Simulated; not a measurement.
# Tl: vibrational heat capacity

Tl in the hexagonal space group P6₃/mmc, a = 3.535 Å and c = 5.570 Å. The phonons behind the curve were computed with r²SCAN from force constants that density-functional perturbation theory gave on 3 × 3 × 2 wavevectors (a plane-wave cutoff of 500 eV and 18 × 18 × 10 k-points), at the computed lattice constants.

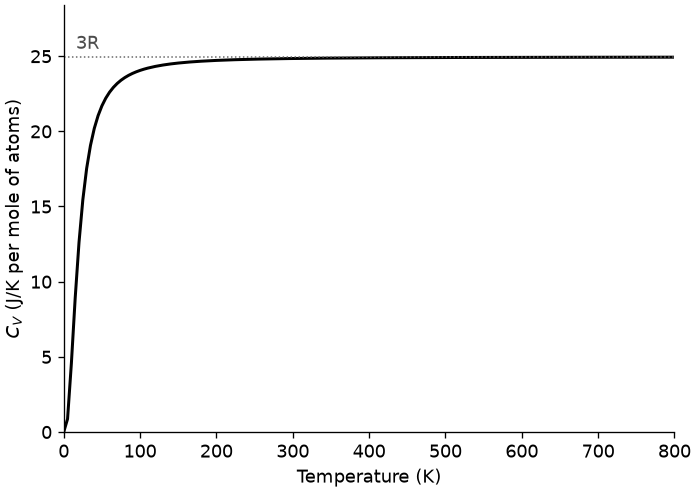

At 300 K the heat capacity is 24.8 J/K per mole of atoms, 100 % of the classical 3R = 24.9. It passes half of the classical value at 20 K. The highest phonon frequency is 83 cm⁻¹, which corresponds to 119 K: far below that temperature the stiffest modes are hardly excited. All of this is harmonic, at constant volume.

Measured cost: 52 min on 4 threads of Intel Xeon at 2.50GHz (Skylake/Cascade Lake), shared host (DFPT phonons, r2SCAN, Tl, 2 atoms, k-mesh 18×18×10, cutoff 500 eV, q-mesh 3×3×2).
